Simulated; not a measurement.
# Ta: vibrational heat capacity

Ta, cubic, space group Im3̄m (No. 229), with a = 3.254 Å. The phonons behind the curve were computed with LDA from force constants that density-functional perturbation theory gave on 4 × 4 × 4 wavevectors (a plane-wave cutoff of 420 eV and 20 × 20 × 20 k-points), at the computed lattice constants.

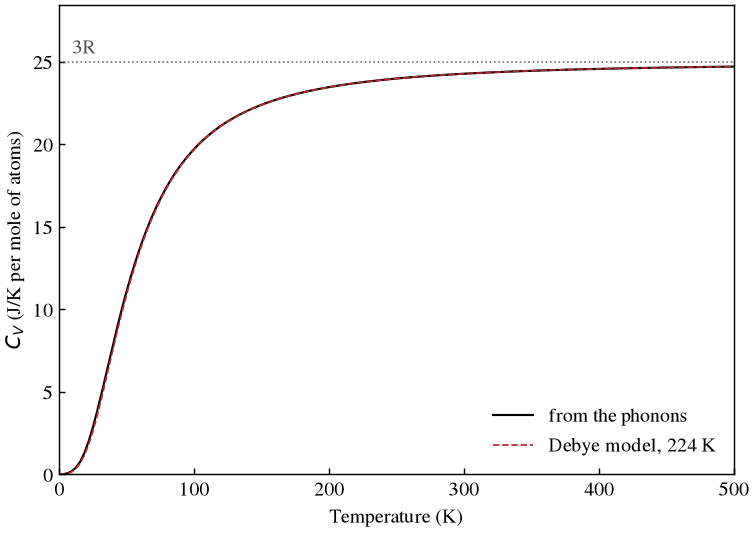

At 300 K the heat capacity is 24.3 J/K per mole of atoms, 97 % of the classical 3R = 24.9. Half of 3R is reached at 55 K and 90 % at 152 K. The highest phonon frequency is 169 cm⁻¹, which corresponds to 243 K: far below that temperature the stiffest modes are hardly excited. The dashed line is a Debye model with 224 K, taken from the second moment of the spectrum. It departs most near 34 K, where it is 0.3 J/K lower than the sum over the computed modes. All of this is harmonic, at constant volume.

The run (DFPT phonons, LDA, Ta, 1 atom, k-mesh 20×20×20, cutoff 420 eV, q-mesh 4×4×4) took 59 s on 8 threads of Arm Neoverse V2, shared host.
